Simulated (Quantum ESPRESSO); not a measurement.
# How phonons limit the conductivity of Mo

Mo (space group Im3̄m, No. 229), with a = 3.113 Å. Computed with LDA in Quantum ESPRESSO: phonons by linear response on 6 × 6 × 6 wavevectors and couplings interpolated to a 24 × 24 × 24 mesh.

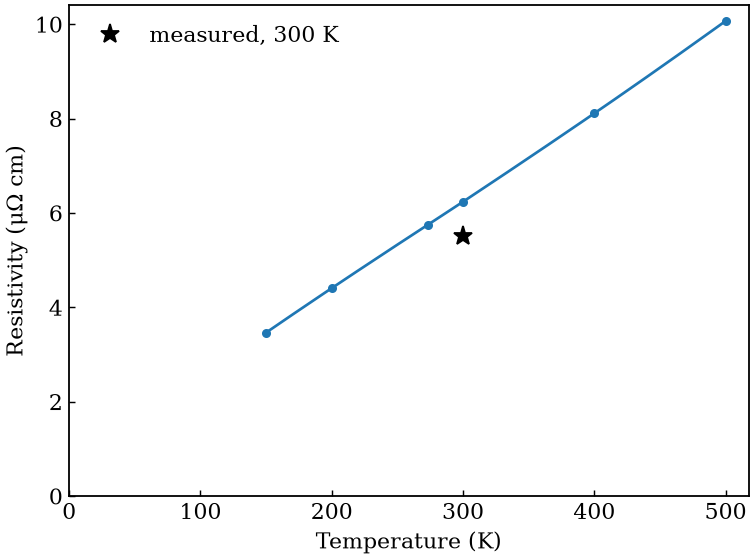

At 300 K scattering by phonons gives 6.24 μΩ cm. The measured resistivity of Mo is 5.52 μΩ cm, so the calculation is 13 % too high. Above room temperature the resistivity rises as T to the power 0.94, almost in proportion to T. Impurities, defects and surfaces, which add to the resistivity of a real sample, are left out.

Wall times in the study that this comes from, which may hold more runs than are used here (LDA, Mo, 1 atom, k-mesh 12×12×12, cutoff 1088.5 eV), all on 16 MPI ranks of Arm Neoverse V1, shared host:

| program | run | q-mesh | fine q-mesh | dense mesh | wall time |
| --- | --- | --- | --- | --- | --- |
| Quantum ESPRESSO's pw.x | SCF | – | – | – | 1.9 s |
| Quantum ESPRESSO's ph.x | phonons by linear response | 6×6×6 | – | – | 15 min |
| Quantum ESPRESSO's epw.x | resistivity from the Boltzmann equation | 6×6×6 | 12×12×12 | 24×24×24 | 12 min |

Each time is that of one step. Some steps read the files of earlier runs, which need not all be listed here.

[This study's Quantum ESPRESSO runs used version 7.5.]
